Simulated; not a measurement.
**C₇H₉N: a spread of methods and bases**

How do the results and run time of C₇H₉N respond when the settings are drawn wide?

Method: the settings change from run to run; program: unnamed code, Gaussian basis.

## 1. The geometry

The geometry comes from an earlier relaxation with PBE0-D4 in a triple-zeta def2 set; it is a stationary point, not always the lowest conformer.

17 atoms, charge 0, spin multiplicity 1.

Atoms are counted from 1 here; the program's logs count them from 0.

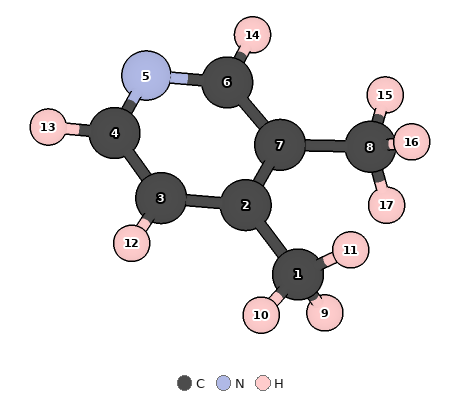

The structure; carbon dark grey, nitrogen light blue, hydrogen pink; atoms are numbered from 1 in the order of the file.

## 2. CCSD/def2-TZVPD

This run has relativity set to scalar, correlated electrons set to outside_noble_gas, 2 DIIS vectors.

File in.yaml:

```yaml
crystal:
  periodic: [false, false, false]
  atoms:
    - {symbol: C, position_ang: [0.800157, -1.772860, 0.132784]}
    - {symbol: C, position_ang: [0.550264, -0.323298, -0.130247]}
    - {symbol: C, position_ang: [1.524331, 0.483786, -0.700953]}
    - {symbol: C, position_ang: [1.259430, 1.824230, -0.930575]}
    - {symbol: N, position_ang: [0.102030, 2.398391, -0.630922]}
    - {symbol: C, position_ang: [-0.827127, 1.623470, -0.085184]}
    - {symbol: C, position_ang: [-0.675182, 0.269648, 0.190888]}
    - {symbol: C, position_ang: [-1.790053, -0.510947, 0.808381]}
    - {symbol: H, position_ang: [0.698722, -2.004290, 1.197228]}
    - {symbol: H, position_ang: [1.801127, -2.065400, -0.184928]}
    - {symbol: H, position_ang: [0.076983, -2.401161, -0.395383]}
    - {symbol: H, position_ang: [2.490563, 0.068860, -0.967219]}
    - {symbol: H, position_ang: [2.016087, 2.463963, -1.376937]}
    - {symbol: H, position_ang: [-1.771442, 2.108481, 0.155359]}
    - {symbol: H, position_ang: [-2.657621, 0.125326, 0.988028]}
    - {symbol: H, position_ang: [-2.106670, -1.337419, 0.164925]}
    - {symbol: H, position_ang: [-1.491598, -0.950790, 1.764752]}
basis:
  gaussian: {orbitals: def2-TZVPD}
hamiltonian: {xc: {name: HF}, pseudopotentials: {relativity: scalar}}
correlation: {method: ccsd, electrons: outside_noble_gas, diis_vectors: 2}
```

The run is started by

```console
$ dft run in.yaml --threads 2 --pin off --events-out ev --progress --plain --max-ram 32768MiB --backend cuda --devices 0, --max-vram 18GiB
```

Output:

```text
Functional definition: HF
  name "HF"
  cite "Fock, Z. Phys. 61, 126 (1930) doi:10.1007/BF01340294"
  parent pbe
  exchange = exact_x
  correlation = 0
2557 factors; integrals over basis functions are off by at most 8.2e-4 eV
mean field evaluation 1: about -8838.5292 eV, gradient 4.3e1 eV
mean field evaluation 2: about -8838.6723 eV, gradient 4.3e1 eV
mean field evaluation 4: about -8843.9196 eV, gradient 5.3e0 eV
mean field evaluation 8: about -8844.0060 eV, gradient 1.6e-1 eV
mean field evaluation 16: about -8843.8585 eV, gradient 1.4e0 eV
mean field -8844.00610313 eV, -325.0112296072 hartree, gradient 6.4e-6 eV, S^2 0.000000; 0 other end points of the search recorded, 0 dependent functions left out; unrestricted orbitals would lower it
8 core orbitals not correlated: weight in the atoms' cores, before any rotation towards them, 1.000 or more for the frozen orbitals, at most 0.000 for the correlated occupied ones
reference -8844.00610313 eV, -325.0112296072 hartree; 21, 21 occupied and 348, 348 virtual orbitals, 2557 factors
second order -35.84624978 eV of doubles, -0.00000000 eV of singles
cycle   1  -35.71678021 eV  change    1.3e-1 eV  update   1.4e-1
cycle   2  -36.70215179 eV  change   -9.9e-1 eV  update   4.4e-2
cycle   3  -36.90180550 eV  change   -2.0e-1 eV  update   1.9e-2
cycle   4  -36.89151500 eV  change    1.0e-2 eV  update   5.2e-3
cycle   5  -36.90420092 eV  change   -1.3e-2 eV  update   2.7e-3
cycle   6  -36.89728173 eV  change    6.9e-3 eV  update   1.0e-3
cycle   7  -36.89706180 eV  change    2.2e-4 eV  update   4.6e-4
cycle   8  -36.89600202 eV  change    1.1e-3 eV  update   2.1e-4
cycle   9  -36.89582732 eV  change    1.7e-4 eV  update   9.6e-5
cycle  10  -36.89570131 eV  change    1.3e-4 eV  update   4.8e-5
cycle  11  -36.89566920 eV  change    3.2e-5 eV  update   2.3e-5
Total energy: -8880.90177233 eV, -326.3671204417 hartree
Relativity: scalar
```

Wall time 20 s (1 × H100 (card shared with other runs) with 2 threads of AMD EPYC 7R13, shared host).

T1 0.011.

## 3. r2SCAN0/6-31++G**

Set apart from the defaults: atoms shaken by 0.15 Å, density fitting with cc-pVTZ-jkfit.

File in.yaml:

```yaml
crystal:
  periodic: [false, false, false]
  atoms:
    - {symbol: C, position_ang: [0.868820, -1.723239, -0.124498]}
    - {symbol: C, position_ang: [0.749093, -0.375092, -0.149933]}
    - {symbol: C, position_ang: [1.369101, 0.508157, -0.789483]}
    - {symbol: C, position_ang: [1.093765, 1.722648, -1.079793]}
    - {symbol: N, position_ang: [-0.162191, 2.581134, -0.243397]}
    - {symbol: C, position_ang: [-0.765239, 1.744504, -0.042756]}
    - {symbol: C, position_ang: [-0.603314, 0.213224, 0.422018]}
    - {symbol: C, position_ang: [-1.840387, -0.660435, 0.681098]}
    - {symbol: H, position_ang: [0.828217, -1.978282, 0.974933]}
    - {symbol: H, position_ang: [1.687140, -2.034115, -0.143333]}
    - {symbol: H, position_ang: [0.028993, -2.211533, -0.407892]}
    - {symbol: H, position_ang: [2.205377, 0.139377, -0.873141]}
    - {symbol: H, position_ang: [2.077928, 2.896346, -1.321618]}
    - {symbol: H, position_ang: [-1.251310, 2.349152, 0.009576]}
    - {symbol: H, position_ang: [-2.583238, -0.031459, 0.895223]}
    - {symbol: H, position_ang: [-2.022917, -1.207982, 0.194282]}
    - {symbol: H, position_ang: [-1.564216, -0.792345, 1.857775]}
basis:
  gaussian: {orbitals: "6-31++G**", fitting: {mean_field: cc-pVTZ-jkfit}}
hamiltonian: {xc: {name: r2SCAN0}}
output: {forces: true}
```

The run is started by

```console
$ dft run in.yaml --threads 2 --pin off --events-out ev --progress --plain --max-ram 32768MiB --backend cpu
```

Output, shortened:

```text
Functional definition: r2SCAN0
  name "r2SCAN0"
  cite "Bursch, Neugebauer, Ehlert & Grimme, J. Chem. Phys. 156, 134105 (2022) doi:10.1063/5.0086040"
  cite "Furness, Kaplan, Ning, Perdew & Sun, J. Phys. Chem. Lett. 11, 8208 (2020) doi:10.1021/acs.jpclett.0c02405"
  cite "Furness, Kaplan, Ning, Perdew & Sun, J. Phys. Chem. Lett. 11, 9248 (2020) doi:10.1021/acs.jpclett.0c03077"
  parent r2scan
[...]
902 factors; integrals over basis functions are off by at most 1.5e-1 eV
[...]
mean field -8864.90786926 eV, -325.7793553450 hartree, gradient 4.7e-5 eV, S^2 0.000000; 0 other end points of the search recorded, 0 dependent functions left out
[...]
reference -8864.90790266 eV, -325.7793565722 hartree; 29, 29 occupied and 177, 177 virtual orbitals, 902 factors
Total energy: -8864.90790266 eV, -325.7793565722 hartree
[...]
Atom 7 at    -1.840387    -0.660435     0.681098 Å, force    12.958138    25.098282    25.149403 eV/Å
Atom 8 at     0.828217    -1.978282     0.974933 Å, force    -0.658667     0.220479    -0.250574 eV/Å
Atom 9 at     1.687140    -2.034115    -0.143333 Å, force    13.139101    -5.643834    -2.678731 eV/Å
Atom 10 at     0.028993    -2.211533    -0.407892 Å, force    -1.990297    -2.007454    -1.894450 eV/Å
Atom 11 at     2.205377     0.139377    -0.873141 Å, force     9.835957    -2.803687    -2.868602 eV/Å
Atom 12 at     2.077928     2.896346    -1.321618 Å, force    -2.446749    -4.153061     0.221900 eV/Å
Atom 13 at    -1.251310     2.349152     0.009576 Å, force   -26.177336    17.836328     5.298344 eV/Å
Atom 14 at    -2.583238    -0.031459     0.895223 Å, force    -3.409683     2.670727     0.031976 eV/Å
Atom 15 at    -2.022917    -1.207982     0.194282 Å, force    -7.549550   -25.282130   -21.204253 eV/Å
Atom 16 at    -1.564216    -0.792345     1.857775 Å, force    -0.908470    -1.541780    -2.683003 eV/Å
Dipole moment:    -0.115690    -0.783550     0.215679 e Å
```

Run time: 8 s. Hardware: 2 threads of AMD EPYC 7R13, shared host.

Largest force 45.052 eV/Å, dipole 3.94 D.

## 4. PBE-QIDH/6-31++G**

Options: charge +1, multiplicity 2, density fitting with cc-pVTZ-jkfit, relativity set to scalar, the search for lower states set to full.

File in.yaml:

```yaml
crystal:
  periodic: [false, false, false]
  atoms:
    - {symbol: C, position_ang: [0.800157, -1.772860, 0.132784]}
    - {symbol: C, position_ang: [0.550264, -0.323298, -0.130247]}
    - {symbol: C, position_ang: [1.524331, 0.483786, -0.700953]}
    - {symbol: C, position_ang: [1.259430, 1.824230, -0.930575]}
    - {symbol: N, position_ang: [0.102030, 2.398391, -0.630922]}
    - {symbol: C, position_ang: [-0.827127, 1.623470, -0.085184]}
    - {symbol: C, position_ang: [-0.675182, 0.269648, 0.190888]}
    - {symbol: C, position_ang: [-1.790053, -0.510947, 0.808381]}
    - {symbol: H, position_ang: [0.698722, -2.004290, 1.197228]}
    - {symbol: H, position_ang: [1.801127, -2.065400, -0.184928]}
    - {symbol: H, position_ang: [0.076983, -2.401161, -0.395383]}
    - {symbol: H, position_ang: [2.490563, 0.068860, -0.967219]}
    - {symbol: H, position_ang: [2.016087, 2.463963, -1.376937]}
    - {symbol: H, position_ang: [-1.771442, 2.108481, 0.155359]}
    - {symbol: H, position_ang: [-2.657621, 0.125326, 0.988028]}
    - {symbol: H, position_ang: [-2.106670, -1.337419, 0.164925]}
    - {symbol: H, position_ang: [-1.491598, -0.950790, 1.764752]}
basis:
  gaussian: {orbitals: "6-31++G**", fitting: {mean_field: cc-pVTZ-jkfit}}
total_charge: 1
magnetization: {spin_polarized: true, initial_magnetization: 1}
hamiltonian: {xc: {name: PBE-QIDH}, pseudopotentials: {relativity: scalar}}
scf: {lower_state_search: full}
output: {forces: true}
```

Launched as before.

Output, shortened:

```text
Functional definition: PBE-QIDH
  name "PBE-QIDH"
  cite "Brémond, Sancho-García, Pérez-Jiménez & Adamo, J. Chem. Phys. 141, 031101 (2014) doi:10.1063/1.4890314"
  cite "Perdew, Burke & Ernzerhof, Phys. Rev. Lett. 77, 3865 (1996) doi:10.1103/PhysRevLett.77.3865"
[...]
902 factors; integrals over basis functions are off by at most 1.4e-1 eV
[...]
mean field -8865.58972121 eV, -325.8044129419 hartree, gradient 5.2e-6 eV, S^2 0.802734; 7 other end points of the search recorded, 0 dependent functions left out
8 core orbitals not correlated: weight in the atoms' cores, before any rotation towards them, 1.000 or more for the frozen orbitals, at most 0.000 for the correlated occupied ones
reference -8865.58975501 eV, -325.8044141840 hartree; 21, 20 occupied and 177, 178 virtual orbitals, 902 factors
second order -33.06500051 eV of doubles, -0.00000000 eV of singles
[...]
Atom 7 at    -1.790053    -0.510947     0.808381 Å, force    -0.016020     0.648094    -0.146693 eV/Å
Atom 8 at     0.698722    -2.004290     1.197228 Å, force     0.036706     0.088372    -0.137225 eV/Å
Atom 9 at     1.801127    -2.065400    -0.184928 Å, force    -0.168121     0.067747     0.048938 eV/Å
Atom 10 at     0.076983    -2.401161    -0.395383 Å, force     0.101705     0.130727     0.028650 eV/Å
Atom 11 at     2.490563     0.068860    -0.967219 Å, force    -0.134183     0.056759     0.037183 eV/Å
Atom 12 at     2.016087     2.463963    -1.376937 Å, force    -0.138548    -0.047772     0.064827 eV/Å
Atom 13 at    -1.771442     2.108481     0.155359 Å, force     0.182566    -0.025454    -0.063558 eV/Å
Atom 14 at    -2.657621     0.125326     0.988028 Å, force     0.133916    -0.097070    -0.029507 eV/Å
Atom 15 at    -2.106670    -1.337419     0.164925 Å, force     0.177851     0.023023    -0.006803 eV/Å
Atom 16 at    -1.491598    -0.950790     1.764752 Å, force     0.135789    -0.005192    -0.120511 eV/Å
Dipole moment:     0.023940    -0.353001     0.078006 e Å
```

Run time: 78 s. Hardware: 2 threads of AMD EPYC 7R13, shared host; peak memory 1 GiB.

Largest force 3.327 eV/Å, ⟨S²⟩ 0.803.

## 5. wB97M-V/aug-pcseg-2

This run has atoms shaken by 0.03 Å.

File in.yaml:

```yaml
crystal:
  periodic: [false, false, false]
  atoms:
    - {symbol: C, position_ang: [0.755407, -1.754530, 0.188858]}
    - {symbol: C, position_ang: [0.538730, -0.271168, -0.149911]}
    - {symbol: C, position_ang: [1.445747, 0.541494, -0.695131]}
    - {symbol: C, position_ang: [1.273736, 1.795703, -0.891042]}
    - {symbol: N, position_ang: [0.112722, 2.428877, -0.686337]}
    - {symbol: C, position_ang: [-0.774355, 1.603534, -0.090936]}
    - {symbol: C, position_ang: [-0.634746, 0.243823, 0.154846]}
    - {symbol: C, position_ang: [-1.815327, -0.555327, 0.841205]}
    - {symbol: H, position_ang: [0.702499, -2.044549, 1.259552]}
    - {symbol: H, position_ang: [1.800391, -2.044147, -0.225550]}
    - {symbol: H, position_ang: [0.083364, -2.407129, -0.392386]}
    - {symbol: H, position_ang: [2.518480, 0.081570, -0.956475]}
    - {symbol: H, position_ang: [2.050526, 2.497991, -1.327100]}
    - {symbol: H, position_ang: [-1.796197, 2.127379, 0.139761]}
    - {symbol: H, position_ang: [-2.616010, 0.108213, 0.998508]}
    - {symbol: H, position_ang: [-2.011272, -1.304079, 0.157847]}
    - {symbol: H, position_ang: [-1.455273, -0.921998, 1.806481]}
basis:
  gaussian: {orbitals: aug-pcseg-2}
hamiltonian: {xc: {name: wB97M-V}}
```

The run is started by

```console
$ dft run in.yaml --threads 2 --pin off --events-out ev --progress --plain --max-ram 32768MiB --backend cuda --devices 0, --max-vram 18GiB
```

Output, shortened:

```text
Functional definition: wB97M-V
  name "wB97M-V"
  cite "Mardirossian & Head-Gordon, J. Chem. Phys. 144, 214110 (2016) doi:10.1063/1.4952647"
  cite "Becke, J. Chem. Phys. 107, 8554 (1997) doi:10.1063/1.475007"
  cite "Vydrov & Van Voorhis, J. Chem. Phys. 133, 244103 (2010) doi:10.1063/1.3521275"
  # Of w^i u^j: cxij and so on, Table III.
[...]
  gx(w, u) = 1 - cx + cx01*u + cx10*w
  gss(w, u) = css00 + css04*u^4 + css10*w + css20*w^2 + css43*w^4*u^3
  gos(w, u) = cos00 + cos10*w + (cos20 + cos21*u)*w^2 + (cos60 + cos61*u)*w^6
[...]
      + integral(e_c_pw_mod_opposite_spin*gos(b97_w_opposite, b97_u_opposite)) + vv10(b, c)
2149 factors; their error is unknown
969 factors; integrals over basis functions are off by at most 2.5e-5 eV
[...]
mean field -8893.63440254 eV, -326.8350359713 hartree, gradient 5.1e-5 eV, S^2 0.000000; 0 other end points of the search recorded, 3 dependent functions left out
reference -8893.63449315 eV, -326.8350393013 hartree; 29, 29 occupied and 543, 543 virtual orbitals, 2149 factors
Total energy: -8893.63449315 eV, -326.8350393013 hartree
```

Wall time 12 s (1 × H100 (card shared with other runs) with 2 threads of AMD EPYC 7R13, shared host); peak host memory 1.3 GiB.

## 6. rPW86-PBE/def2-SVP

This run has unrestricted orbitals, atoms shaken by 0.15 Å, a grid of angular degree 11.

File in.yaml:

```yaml
crystal:
  periodic: [false, false, false]
  atoms:
    - {symbol: C, position_ang: [1.080165, -1.713065, -0.074222]}
    - {symbol: C, position_ang: [0.644462, -0.234847, -0.427532]}
    - {symbol: C, position_ang: [1.462531, 0.537069, -0.530614]}
    - {symbol: C, position_ang: [1.191763, 1.957592, -0.989888]}
    - {symbol: N, position_ang: [0.196718, 2.362608, -0.718538]}
    - {symbol: C, position_ang: [-0.573904, 1.498535, -0.072551]}
    - {symbol: C, position_ang: [-0.564555, 0.272652, -0.011815]}
    - {symbol: C, position_ang: [-1.925049, -0.609140, 0.843969]}
    - {symbol: H, position_ang: [0.966935, -1.909817, 1.188707]}
    - {symbol: H, position_ang: [1.802326, -2.027302, -0.247813]}
    - {symbol: H, position_ang: [-0.102922, -2.501667, -0.439970]}
    - {symbol: H, position_ang: [2.639462, 0.025525, -0.864136]}
    - {symbol: H, position_ang: [2.114361, 2.605302, -1.191554]}
    - {symbol: H, position_ang: [-2.037425, 1.964604, 0.204363]}
    - {symbol: H, position_ang: [-2.567371, 0.158169, 1.012435]}
    - {symbol: H, position_ang: [-2.381596, -1.152455, 0.140791]}
    - {symbol: H, position_ang: [-1.515952, -0.920874, 1.872975]}
basis:
  gaussian: {orbitals: def2-SVP, final_grid: {core_spheres: 5, valence_spheres: 4, degree: 11}}
magnetization: {spin_polarized: true, initial_magnetization: 0}
hamiltonian: {xc: {name: rPW86-PBE}}
output: {forces: true}
```

The run is started by

```console
$ dft run in.yaml --threads 2 --pin off --events-out ev --progress --plain --max-ram 32768MiB --backend cpu
```

Output, shortened:

```text
Functional definition: rPW86-PBE
  name "rPW86-PBE"
  cite "Murray, Lee & Langreth, J. Chem. Theory Comput. 5, 2754 (2009) doi:10.1021/ct900365q"
  cite "Perdew, Burke & Ernzerhof, Phys. Rev. Lett. 77, 3865 (1996) doi:10.1103/PhysRevLett.77.3865"
  parent pbe
[...]
1800 factors; their error is unknown
[...]
mean field -8894.56572500 eV, -326.8692614407 hartree, gradient 3.1e-5 eV, S^2 0.000000; 0 other end points of the search recorded, 0 dependent functions left out
[...]
reference -8894.56576567 eV, -326.8692629350 hartree; 29, 29 occupied and 128, 128 virtual orbitals, 1800 factors
Total energy: -8894.56576567 eV, -326.8692629350 hartree
Atom 0 at     1.080165    -1.713065    -0.074222 Å, force   -27.623607     7.079479     8.125050 eV/Å
Atom 1 at     0.644462    -0.234847    -0.427532 Å, force   -12.246138   -19.200594     4.874400 eV/Å
[...]
Atom 7 at    -1.925049    -0.609140     0.843969 Å, force     7.013964     2.437710     1.773932 eV/Å
Atom 8 at     0.966935    -1.909817     1.188707 Å, force     0.107477     0.824676    -3.181564 eV/Å
Atom 9 at     1.802326    -2.027302    -0.247813 Å, force    21.982818    -9.113343    -6.431914 eV/Å
Atom 10 at    -0.102922    -2.501667    -0.439970 Å, force     3.848101     1.872608     0.731235 eV/Å
Atom 11 at     2.639462     0.025525    -0.864136 Å, force    -2.633775     1.920460     1.077995 eV/Å
Atom 12 at     2.114361     2.605302    -1.191554 Å, force    -0.712904    -0.554019    -0.833399 eV/Å
Atom 13 at    -2.037425     1.964604     0.204363 Å, force     3.781812    -0.503821    -0.434994 eV/Å
Atom 14 at    -2.567371     0.158169     1.012435 Å, force    -1.952136     3.155745     0.595827 eV/Å
Atom 15 at    -2.381596    -1.152455     0.140791 Å, force    -1.728111    -3.686615    -2.611018 eV/Å
Atom 16 at    -1.515952    -0.920874     1.872975 Å, force    -0.588758    -0.563488    -1.570016 eV/Å
Dipole moment:     0.108144    -0.395999     0.103025 e Å
```

Run time: 3.2 s. Hardware: 2 threads of AMD EPYC 7R13, shared host.

Largest force 29.651 eV/Å, dipole 2.03 D, ⟨S²⟩ 0.000.

## 7. PBE-QIDH/6-31++G**

Options: charge -1, multiplicity 2.

File in.yaml:

```yaml
crystal:
  periodic: [false, false, false]
  atoms:
    - {symbol: C, position_ang: [0.800157, -1.772860, 0.132784]}
    - {symbol: C, position_ang: [0.550264, -0.323298, -0.130247]}
    - {symbol: C, position_ang: [1.524331, 0.483786, -0.700953]}
    - {symbol: C, position_ang: [1.259430, 1.824230, -0.930575]}
    - {symbol: N, position_ang: [0.102030, 2.398391, -0.630922]}
    - {symbol: C, position_ang: [-0.827127, 1.623470, -0.085184]}
    - {symbol: C, position_ang: [-0.675182, 0.269648, 0.190888]}
    - {symbol: C, position_ang: [-1.790053, -0.510947, 0.808381]}
    - {symbol: H, position_ang: [0.698722, -2.004290, 1.197228]}
    - {symbol: H, position_ang: [1.801127, -2.065400, -0.184928]}
    - {symbol: H, position_ang: [0.076983, -2.401161, -0.395383]}
    - {symbol: H, position_ang: [2.490563, 0.068860, -0.967219]}
    - {symbol: H, position_ang: [2.016087, 2.463963, -1.376937]}
    - {symbol: H, position_ang: [-1.771442, 2.108481, 0.155359]}
    - {symbol: H, position_ang: [-2.657621, 0.125326, 0.988028]}
    - {symbol: H, position_ang: [-2.106670, -1.337419, 0.164925]}
    - {symbol: H, position_ang: [-1.491598, -0.950790, 1.764752]}
basis:
  gaussian: {orbitals: "6-31++G**"}
total_charge: -1
magnetization: {spin_polarized: true, initial_magnetization: 1}
hamiltonian: {xc: {name: PBE-QIDH}}
output: {forces: true}
```

Launched as before.

Output, shortened:

```text
Functional definition: PBE-QIDH
  name "PBE-QIDH"
  cite "Brémond, Sancho-García, Pérez-Jiménez & Adamo, J. Chem. Phys. 141, 031101 (2014) doi:10.1063/1.4890314"
  cite "Perdew, Burke & Ernzerhof, Phys. Rev. Lett. 77, 3865 (1996) doi:10.1103/PhysRevLett.77.3865"
[...]
1863 factors; integrals over basis functions are off by at most 1.3e-3 eV
[...]
a density is far from that of the atoms, so the factors are made again for it
1920 factors; integrals over basis functions are off by at most 9.3e-4 eV
[...]
mean field -8870.08247889 eV, -325.9695187412 hartree, gradient 3.4e-6 eV, S^2 0.750119; 9 other end points of the search recorded, 0 dependent functions left out
8 core orbitals not correlated: weight in the atoms' cores, before any rotation towards them, 1.000 or more for the frozen orbitals, at most 0.000 for the correlated occupied ones
[...]
Atom 7 at    -1.790053    -0.510947     0.808381 Å, force    -0.080482    -0.090056     0.052074 eV/Å
Atom 8 at     0.698722    -2.004290     1.197228 Å, force     0.016297     0.009125    -0.061917 eV/Å
Atom 9 at     1.801127    -2.065400    -0.184928 Å, force    -0.074128    -0.014313     0.033125 eV/Å
Atom 10 at     0.076983    -2.401161    -0.395383 Å, force     0.051143     0.032665     0.025405 eV/Å
Atom 11 at     2.490563     0.068860    -0.967219 Å, force    -0.113571     0.038285     0.034019 eV/Å
Atom 12 at     2.016087     2.463963    -1.376937 Å, force    -0.088848    -0.065484     0.049705 eV/Å
Atom 13 at    -1.771442     2.108481     0.155359 Å, force     0.134690    -0.056803    -0.037308 eV/Å
Atom 14 at    -2.657621     0.125326     0.988028 Å, force     0.044437    -0.043429    -0.006431 eV/Å
Atom 15 at    -2.106670    -1.337419     0.164925 Å, force     0.038492     0.058132     0.054114 eV/Å
Atom 16 at    -1.491598    -0.950790     1.764752 Å, force    -0.013935     0.025744    -0.083525 eV/Å
Dipole moment:    -0.064233     1.408331    -0.321185 e Å
```

It took 3.5 min on 2 threads of AMD EPYC 7R13, shared host; peak memory 1.3 GiB.

Largest force 0.455 eV/Å, ⟨S²⟩ 0.750.

[end of part 1 of 2]
